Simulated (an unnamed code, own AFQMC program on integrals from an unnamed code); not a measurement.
**CH₂ (singlet): AFQMC on the coupled-cluster ladder as a fragment species, def2-TZVP**

How near does AFQMC come to the top of the ladder for CH₂ (singlet)?

Computed with the unnamed code, Gaussian basis, and an in-house AFQMC program on its integrals; all values are calculated. Level: def2-TZVP, frozen cores.

Plan: PBE (unrestricted); CCSD(T) on RHF; r2SCAN (unrestricted); PBE0 (unrestricted); CCSDT(Q) on RHF; B3LYP (unrestricted); wB97M-V (unrestricted); CCSDTQ on RHF; B2PLYP (unrestricted); CCSD(T) on RHF; CCSD(T) on RHF; Phaseless AFQMC, CISD trial on RHF; UHF; CCSD(T) on UHF; CCSDT(Q) on UHF; CCSDTQ on UHF; Phaseless AFQMC, CISD trial on UHF.

### Step 1. The system

The geometry is a PBE0/def2-SVP stationary point (not a proven minimum).

3 atoms, charge 0, spin multiplicity 1.

Atoms are counted from 1 here; the program's logs count them from 0.

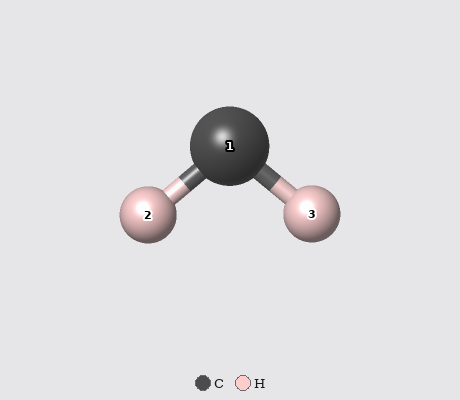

The geometry (carbon dark grey, hydrogen pink); atoms are numbered from 1 in the order of the file.

As a file:

```
C     0.0736    0.5419    0.1210
H    -0.0118    1.4440   -0.5407
H     0.3501    1.0298    1.0928
```

### Step 2. PBE (unrestricted)

Contents of in.yaml:

```yaml
crystal:
  periodic: [false, false, false]
  atoms:
    - {symbol: C, position_ang: [0.073604, 0.541873, 0.120981]}
    - {symbol: H, position_ang: [-0.011806, 1.443996, -0.540739]}
    - {symbol: H, position_ang: [0.350142, 1.029781, 1.092818]}
basis:
  gaussian: {orbitals: def2-TZVP}
magnetization: {spin_polarized: true, initial_magnetization: 0}
hamiltonian: {xc: {name: PBE}}
output: {orbitals: {seedname: orbitals}}
```

Command:

```sh
> dft run in.yaml --threads 1 --pin off --events-out ev --progress --plain --max-ram 5632MiB --backend cpu
```

Log:

```text
Functional definition: PBE
  name "PBE"
  cite "Perdew, Burke & Ernzerhof, Phys. Rev. Lett. 77, 3865 (1996) doi:10.1103/PhysRevLett.77.3865"
  parent pbe
  parameter kappa = 0.804
  parameter beta = 0.06672455060314922
  exchange = pbe_x(kappa = kappa, mu = beta*pi^2/3)
  correlation = pbe_c(beta = beta)
268 factors; their error is unknown
mean field evaluation 1: about -1061.5324 eV, gradient 1.8e1 eV
mean field evaluation 2: about -1060.3306 eV, gradient 2.3e1 eV
mean field evaluation 4: about -1063.4123 eV, gradient 2.2e-1 eV
mean field evaluation 8: about -1063.3983 eV, gradient 3.9e-3 eV
mean field evaluation 16: about -1063.6712 eV, gradient 2.0e-1 eV
mean field evaluation 32: about -1058.7595 eV, gradient 1.0e1 eV
mean field -1063.67317223 eV, -39.0892680958 hartree, gradient 1.5e-5 eV, S^2 0.625343; 4 other end points of the search recorded, 0 dependent functions left out
reference -1063.67320099 eV, -39.0892691529 hartree; 4, 4 occupied and 39, 39 virtual orbitals, 268 factors
Total energy: -1063.67320099 eV, -39.0892691529 hartree
```

Run time: 1 s. Hardware: 1 thread of AMD EPYC 7R13 (Zen 3), shared host.

From the report: ⟨S²⟩ of the determinant 0.625 (pure singlet: 0.00). The determinant is far from a pure spin state, so its energy mixes those of several spin states (harmless only where they are near-degenerate, as at dissociation).

### Step 3. CCSD(T) on RHF

Changes to in.yaml since step 2:

```diff
@@ -8,4 +8,3 @@
   gaussian: {orbitals: def2-TZVP}
-magnetization: {spin_polarized: true, initial_magnetization: 0}
-hamiltonian: {xc: {name: PBE}}
-output: {orbitals: {seedname: orbitals}}
+magnetization: {spin_polarized: false}
+correlation: {method: ccsd_t, electrons: outside_noble_gas, hamiltonian_folder: ham}
```

Command:

```sh
> dft run in.yaml --threads 1 --pin off --events-out ev --progress --plain --max-ram 16896MiB --backend cuda --devices 0, --max-vram 18GiB
```

Log, shortened:

```text
Functional definition: HF
  name "HF"
  cite "Fock, Z. Phys. 61, 126 (1930) doi:10.1007/BF01340294"
  parent pbe
[...]
298 factors; integrals over basis functions are off by at most 9.4e-4 eV
[...]
mean field -1058.30885100 eV, -38.8921329266 hartree, gradient 1.6e-6 eV, S^2 0.000000; 0 other end points of the search recorded, 0 dependent functions left out; unrestricted orbitals would lower it
1 core orbitals not correlated: weight in the atoms' cores, before any rotation towards them, 1.000 or more for the frozen orbitals, at most 0.000 for the correlated occupied ones
reference -1058.30885100 eV, -38.8921329266 hartree; 3, 3 occupied and 39, 39 virtual orbitals, 298 factors
second order -3.61707455 eV of doubles, -0.00000000 eV of singles
cycle   1  -4.10224577 eV  change   -4.9e-1 eV  update   5.1e-2
[...]
cycle  10  -4.34186900 eV  change   -4.3e-6 eV  update   4.3e-6
perturbative correction -0.12399688 eV, -0.0045568011 hartree
Total energy: -1062.77471687 eV, -39.0562504703 hartree
```

Run time: 2 s. Hardware: 1 × NVIDIA H100 80GB HBM3 with 1 thread of AMD EPYC 7R13 (Zen 3), shared host.

From the report: correlation -4.4659 eV; T1 0.009; largest double amplitude 0.12.

This run also writes the integrals to the folder ham.

### Step 4. r2SCAN (unrestricted)

Changes to in.yaml since step 3:

```diff
@@ -8,3 +8,3 @@
   gaussian: {orbitals: def2-TZVP}
-magnetization: {spin_polarized: false}
-correlation: {method: ccsd_t, electrons: outside_noble_gas, hamiltonian_folder: ham}
+magnetization: {spin_polarized: true, initial_magnetization: 0}
+hamiltonian: {xc: {name: r2SCAN}}
```

Command:

```sh
> dft run in.yaml --threads 1 --pin off --events-out ev --progress --plain --max-ram 5632MiB --backend cpu
```

Log:

```text
Functional definition: r2SCAN
  name "r2SCAN"
  cite "Furness, Kaplan, Ning, Perdew & Sun, J. Phys. Chem. Lett. 11, 8208 (2020) doi:10.1021/acs.jpclett.0c02405"
  cite "Furness, Kaplan, Ning, Perdew & Sun, J. Phys. Chem. Lett. 11, 9248 (2020) doi:10.1021/acs.jpclett.0c03077"
  parent r2scan
  parameter k0 = 0.174
  parameter k1 = 0.065
  parameter a1 = 4.9479
  exchange = r2scan_x(k0 = k0, k1 = k1, a1 = a1)
  correlation = r2scan_c
268 factors; their error is unknown
mean field evaluation 1: about -1062.9488 eV, gradient 1.5e1 eV
mean field evaluation 2: about -1062.8052 eV, gradient 1.6e1 eV
mean field evaluation 4: about -1064.2525 eV, gradient 1.4e-1 eV
mean field evaluation 8: about -1064.2388 eV, gradient 1.8e-2 eV
mean field evaluation 16: about -1064.6618 eV, gradient 1.7e0 eV
mean field evaluation 32: about -1064.2388 eV, gradient 9.7e-6 eV
mean field -1064.69845098 eV, -39.1269463950 hartree, gradient 8.2e-6 eV, S^2 0.717072; 6 other end points of the search recorded, 0 dependent functions left out
reference -1064.69845980 eV, -39.1269467192 hartree; 4, 4 occupied and 39, 39 virtual orbitals, 268 factors
Total energy: -1064.69845980 eV, -39.1269467192 hartree
```

Run time: 1.8 s. Hardware: 1 thread of AMD EPYC 7R13 (Zen 3), shared host.

From the report: ⟨S²⟩ of the determinant 0.717 (pure singlet: 0.00). The determinant is far from a pure spin state, so its energy mixes those of several spin states (harmless only where they are near-degenerate, as at dissociation).

### Step 5. PBE0 (unrestricted)

Changes to in.yaml since step 4:

```diff
@@ -9,2 +9,3 @@
 magnetization: {spin_polarized: true, initial_magnetization: 0}
-hamiltonian: {xc: {name: r2SCAN}}
+hamiltonian: {xc: {name: PBE0}}
+output: {orbitals: {seedname: orbitals}}
```

Launched as before.

Log:

```text
Functional definition: PBE0
  name "PBE0"
  cite "Adamo & Barone, J. Chem. Phys. 110, 6158 (1999) doi:10.1063/1.478522"
  cite "Perdew, Burke & Ernzerhof, Phys. Rev. Lett. 77, 3865 (1996) doi:10.1103/PhysRevLett.77.3865"
  parent pbe
  parameter a = 0.25
  parameter kappa = 0.804
  parameter beta = 0.06672455060314922
  exchange = (1 - a)*pbe_x(kappa = kappa, mu = beta*pi^2/3) + a*exact_x
  correlation = pbe_c(beta = beta)
268 factors; their error is unknown
mean field evaluation 1: about -1062.7368 eV, gradient 1.3e1 eV
mean field evaluation 2: about -1062.9382 eV, gradient 1.1e1 eV
mean field evaluation 4: about -1063.6229 eV, gradient 4.8e-2 eV
mean field evaluation 8: about -1063.6131 eV, gradient 2.2e-3 eV
mean field evaluation 16: about -1063.9147 eV, gradient 1.0e-2 eV
mean field evaluation 32: about -1063.7635 eV, gradient 2.6e0 eV
mean field -1063.91417057 eV, -39.0981246216 hartree, gradient 2.4e-5 eV, S^2 0.636002; 4 other end points of the search recorded, 0 dependent functions left out
reference -1063.91419159 eV, -39.0981253940 hartree; 4, 4 occupied and 39, 39 virtual orbitals, 268 factors
Total energy: -1063.91419159 eV, -39.0981253940 hartree
```

Wall time 0.83 s (1 thread of AMD EPYC 7R13 (Zen 3), shared host).

From the report: ⟨S²⟩ of the determinant 0.636 (pure singlet: 0.00). The determinant is far from a pure spin state, so its energy mixes those of several spin states (harmless only where they are near-degenerate, as at dissociation).

### Step 6. CCSDT(Q) on RHF

Changes to in.yaml since step 5:

```diff
@@ -8,4 +8,3 @@
   gaussian: {orbitals: def2-TZVP}
-magnetization: {spin_polarized: true, initial_magnetization: 0}
-hamiltonian: {xc: {name: PBE0}}
-output: {orbitals: {seedname: orbitals}}
+magnetization: {spin_polarized: false}
+correlation: {method: ccsdt_q, electrons: outside_noble_gas}
```

Command:

```sh
> dft run in.yaml --threads 1 --pin off --events-out ev --progress --plain --max-ram 16896MiB --backend cuda --devices 0, --max-vram 18GiB
```

Log, shortened:

```text
Functional definition: HF
  name "HF"
  cite "Fock, Z. Phys. 61, 126 (1930) doi:10.1007/BF01340294"
  parent pbe
[...]
574 factors; integrals over basis functions are off by at most 2.1e-7 eV
[...]
mean field -1058.30884932 eV, -38.8921328652 hartree, gradient 1.6e-6 eV, S^2 0.000000; 0 other end points of the search recorded, 0 dependent functions left out; unrestricted orbitals would lower it
1 core orbitals not correlated: weight in the atoms' cores, before any rotation towards them, 1.000 or more for the frozen orbitals, at most 0.000 for the correlated occupied ones
reference -1058.30884932 eV, -38.8921328652 hartree; 3, 3 occupied and 39, 39 virtual orbitals, 574 factors
second order -3.61709779 eV of doubles, -0.00000000 eV of singles
cycle   1  -4.10224979 eV  change   -4.9e-1 eV  update   5.6e-2
[...]
cycle  15  -4.48815772 eV  change   -1.6e-7 eV  update   1.5e-7
perturbative correction -0.00485065 eV, -0.0001782582 hartree
Total energy: -1062.80185770 eV, -39.0572478775 hartree
```

Wall time 2.3 s (1 × NVIDIA H100 80GB HBM3 with 1 thread of AMD EPYC 7R13 (Zen 3), shared host).

From the report: correlation -4.4930 eV; T1 0.010; largest double amplitude 0.15.

### Step 7. B3LYP (unrestricted)

Changes to in.yaml since step 6:

```diff
@@ -8,3 +8,3 @@
   gaussian: {orbitals: def2-TZVP}
-magnetization: {spin_polarized: false}
-correlation: {method: ccsdt_q, electrons: outside_noble_gas}
+magnetization: {spin_polarized: true, initial_magnetization: 0}
+hamiltonian: {xc: {name: B3LYP}}
```

Command:

```sh
> dft run in.yaml --threads 1 --pin off --events-out ev --progress --plain --max-ram 5632MiB --backend cpu
```

Log, shortened:

```text
Functional definition: B3LYP
  name "B3LYP"
  cite "Stephens, Devlin, Chabalowski & Frisch, J. Phys. Chem. 98, 11623 (1994) doi:10.1021/j100096a001"
  cite "Becke, Phys. Rev. A 38, 3098 (1988) doi:10.1103/PhysRevA.38.3098"
  cite "Lee, Yang & Parr, Phys. Rev. B 37, 785 (1988) doi:10.1103/PhysRevB.37.785"
  cite "Vosko, Wilk & Nusair, Can. J. Phys. 58, 1200 (1980) doi:10.1139/p80-159"
[...]
268 factors; their error is unknown
[...]
mean field -1065.52847131 eV, -39.1574490794 hartree, gradient 7.5e-5 eV, S^2 0.552819; 3 other end points of the search recorded, 0 dependent functions left out
reference -1065.52865463 eV, -39.1574558164 hartree; 4, 4 occupied and 39, 39 virtual orbitals, 268 factors
Total energy: -1065.52865463 eV, -39.1574558164 hartree
```

It took 0.65 s on 1 thread of AMD EPYC 7R13 (Zen 3), shared host.

From the report: ⟨S²⟩ of the determinant 0.553 (pure singlet: 0.00). The determinant is far from a pure spin state, so its energy mixes those of several spin states (harmless only where they are near-degenerate, as at dissociation).

### Step 8. wB97M-V (unrestricted)

Changes to in.yaml since step 7:

```diff
@@ -9,2 +9,3 @@
 magnetization: {spin_polarized: true, initial_magnetization: 0}
-hamiltonian: {xc: {name: B3LYP}}
+hamiltonian: {xc: {name: wB97M-V}}
+output: {orbitals: {seedname: orbitals}}
```

The command is unchanged.

Log, shortened:

```text
Functional definition: wB97M-V
  name "wB97M-V"
  cite "Mardirossian & Head-Gordon, J. Chem. Phys. 144, 214110 (2016) doi:10.1063/1.4952647"
  cite "Becke, J. Chem. Phys. 107, 8554 (1997) doi:10.1063/1.475007"
  cite "Vydrov & Van Voorhis, J. Chem. Phys. 133, 244103 (2010) doi:10.1063/1.3521275"
  # Of w^i u^j: cxij and so on, Table III.
[...]
  gx(w, u) = 1 - cx + cx01*u + cx10*w
  gss(w, u) = css00 + css04*u^4 + css10*w + css20*w^2 + css43*w^4*u^3
  gos(w, u) = cos00 + cos10*w + (cos20 + cos21*u)*w^2 + (cos60 + cos61*u)*w^6
[...]
      + integral(e_c_pw_mod_opposite_spin*gos(b97_w_opposite, b97_u_opposite)) + vv10(b, c)
268 factors; their error is unknown
81 factors; integrals over basis functions are off by at most 1.1e-5 eV
[...]
mean field -1064.59584403 eV, -39.1231756592 hartree, gradient 2.6e-5 eV, S^2 0.289836; 4 other end points of the search recorded, 0 dependent functions left out
reference -1064.59587320 eV, -39.1231767310 hartree; 4, 4 occupied and 39, 39 virtual orbitals, 268 factors
Total energy: -1064.59587320 eV, -39.1231767310 hartree
```

Wall time 3 s (1 thread of AMD EPYC 7R13 (Zen 3), shared host).

From the report: ⟨S²⟩ of the determinant 0.290 (pure singlet: 0.00).

### Step 9. CCSDTQ on RHF

Changes to in.yaml since step 8:

```diff
@@ -8,4 +8,3 @@
   gaussian: {orbitals: def2-TZVP}
-magnetization: {spin_polarized: true, initial_magnetization: 0}
-hamiltonian: {xc: {name: wB97M-V}}
-output: {orbitals: {seedname: orbitals}}
+magnetization: {spin_polarized: false}
+correlation: {method: ccsdtq, electrons: outside_noble_gas}
```

Command:

```sh
> dft run in.yaml --threads 1 --pin off --events-out ev --progress --plain --max-ram 16896MiB --backend cuda --devices 0, --max-vram 18GiB
```

Log, shortened:

```text
Functional definition: HF
  name "HF"
  cite "Fock, Z. Phys. 61, 126 (1930) doi:10.1007/BF01340294"
  parent pbe
[...]
574 factors; integrals over basis functions are off by at most 2.1e-7 eV
[...]
mean field -1058.30884932 eV, -38.8921328652 hartree, gradient 1.6e-6 eV, S^2 0.000000; 0 other end points of the search recorded, 0 dependent functions left out; unrestricted orbitals would lower it
1 core orbitals not correlated: weight in the atoms' cores, before any rotation towards them, 1.000 or more for the frozen orbitals, at most 0.000 for the correlated occupied ones
reference -1058.30884932 eV, -38.8921328652 hartree; 3, 3 occupied and 39, 39 virtual orbitals, 574 factors
second order -3.61709779 eV of doubles, -0.00000000 eV of singles
cycle   1  -4.10224979 eV  change   -4.9e-1 eV  update   5.6e-2
[...]
cycle  15  -4.49384231 eV  change    5.3e-7 eV  update   4.0e-7
Total energy: -1062.80269163 eV, -39.0572785240 hartree
```

It took 3.1 s on 1 × NVIDIA H100 80GB HBM3 with 1 thread of AMD EPYC 7R13 (Zen 3), shared host.

From the report: correlation -4.4938 eV; T1 0.010; largest double amplitude 0.15.

### Step 10. B2PLYP (unrestricted)

Changes to in.yaml since step 9:

```diff
@@ -8,3 +8,4 @@
   gaussian: {orbitals: def2-TZVP}
-magnetization: {spin_polarized: false}
-correlation: {method: ccsdtq, electrons: outside_noble_gas}
+magnetization: {spin_polarized: true, initial_magnetization: 0}
+hamiltonian: {xc: {name: B2PLYP}}
+correlation: {electrons: outside_noble_gas}
```

Command:

```sh
> dft run in.yaml --threads 1 --pin off --events-out ev --progress --plain --max-ram 5632MiB --backend cpu
```

Log, shortened:

```text
Functional definition: B2PLYP
  name "B2PLYP"
  cite "Grimme, J. Chem. Phys. 124, 034108 (2006) doi:10.1063/1.2148954"
  cite "Becke, Phys. Rev. A 38, 3098 (1988) doi:10.1103/PhysRevA.38.3098"
  cite "Lee, Yang & Parr, Phys. Rev. B 37, 785 (1988) doi:10.1103/PhysRevB.37.785"
[...]
298 factors; integrals over basis functions are off by at most 9.4e-4 eV
[...]
mean field -1063.17825051 eV, -39.0710800580 hartree, gradient 2.6e-6 eV, S^2 0.612518; 3 other end points of the search recorded, 0 dependent functions left out
1 core orbitals not correlated: weight in the atoms' cores, before any rotation towards them, 1.000 or more for the frozen orbitals, at most 0.000 for the correlated occupied ones
reference -1063.17836530 eV, -39.0710842768 hartree; 3, 3 occupied and 39, 39 virtual orbitals, 298 factors
second order -3.99251151 eV of doubles, -0.00000000 eV of singles
Total energy: -1064.25634341 eV, -39.1106992415 hartree
```

Wall time 0.89 s (1 thread of AMD EPYC 7R13 (Zen 3), shared host).

From the report: ⟨S²⟩ of the determinant 0.613 (pure singlet: 0.00). The determinant is far from a pure spin state, so its energy mixes those of several spin states (harmless only where they are near-degenerate, as at dissociation).

### Step 11. CCSD(T) on RHF

Contents of in.yaml:

```yaml
crystal:
  periodic: [false, false, false]
  atoms:
    - {symbol: C, position_ang: [0.073604, 0.541873, 0.120981]}
    - {symbol: H, position_ang: [-0.011806, 1.443996, -0.540739]}
    - {symbol: H, position_ang: [0.350142, 1.029781, 1.092818]}
basis:
  gaussian: {orbitals: def2-TZVPP}
magnetization: {spin_polarized: false}
correlation: {method: ccsd_t, electrons: outside_noble_gas}
```

Command:

```sh
> dft run in.yaml --threads 1 --pin off --events-out ev --progress --plain --max-ram 16896MiB --backend cuda --devices 0, --max-vram 18GiB
```

Log, shortened:

```text
Functional definition: HF
  name "HF"
  cite "Fock, Z. Phys. 61, 126 (1930) doi:10.1007/BF01340294"
  parent pbe
[...]
342 factors; integrals over basis functions are off by at most 7.9e-4 eV
[...]
mean field -1058.32786245 eV, -38.8928315848 hartree, gradient 2.0e-6 eV, S^2 0.000000; 0 other end points of the search recorded, 0 dependent functions left out; unrestricted orbitals would lower it
1 core orbitals not correlated: weight in the atoms' cores, before any rotation towards them, 1.000 or more for the frozen orbitals, at most 0.000 for the correlated occupied ones
reference -1058.32786245 eV, -38.8928315848 hartree; 3, 3 occupied and 55, 55 virtual orbitals, 342 factors
second order -3.76337649 eV of doubles, -0.00000000 eV of singles
cycle   1  -4.22942332 eV  change   -4.7e-1 eV  update   5.0e-2
[...]
cycle  10  -4.46597841 eV  change   -6.7e-6 eV  update   4.7e-6
perturbative correction -0.13131116 eV, -0.0048255962 hartree
Total energy: -1062.92515202 eV, -39.0617788604 hartree
```

It took 1.6 s on 1 × NVIDIA H100 80GB HBM3 with 1 thread of AMD EPYC 7R13 (Zen 3), shared host.

From the report: correlation -4.5973 eV; T1 0.009; largest double amplitude 0.12.

### Step 12. CCSD(T) on RHF

Changes to in.yaml since step 11:

```diff
@@ -7,3 +7,3 @@
 basis:
-  gaussian: {orbitals: def2-TZVPP}
+  gaussian: {orbitals: "def2-QZVPP.json"}
 magnetization: {spin_polarized: false}
```

The command is unchanged.

Log, shortened:

```text
Functional definition: HF
  name "HF"
  cite "Fock, Z. Phys. 61, 126 (1930) doi:10.1007/BF01340294"
  parent pbe
[...]
694 factors; integrals over basis functions are off by at most 6.3e-4 eV
[...]
mean field -1058.38253826 eV, -38.8948408835 hartree, gradient 1.8e-6 eV, S^2 0.000000; 0 other end points of the search recorded, 0 dependent functions left out; unrestricted orbitals would lower it
1 core orbitals not correlated: weight in the atoms' cores, before any rotation towards them, 1.000 or more for the frozen orbitals, at most 0.000 for the correlated occupied ones
reference -1058.38253826 eV, -38.8948408835 hartree; 3, 3 occupied and 113, 113 virtual orbitals, 694 factors
second order -4.03139770 eV of doubles, -0.00000000 eV of singles
cycle   1  -4.43546179 eV  change   -4.0e-1 eV  update   5.0e-2
[...]
cycle  11  -4.67016822 eV  change   -8.7e-8 eV  update   2.0e-6
perturbative correction -0.14665979 eV, -0.0053896479 hartree
Total energy: -1063.19936627 eV, -39.0718560481 hartree
```

Wall time 2.1 s (1 × NVIDIA H100 80GB HBM3 with 1 thread of AMD EPYC 7R13 (Zen 3), shared host).

From the report: correlation -4.8168 eV; T1 0.009; largest double amplitude 0.11.

[end of part 1 of 2]
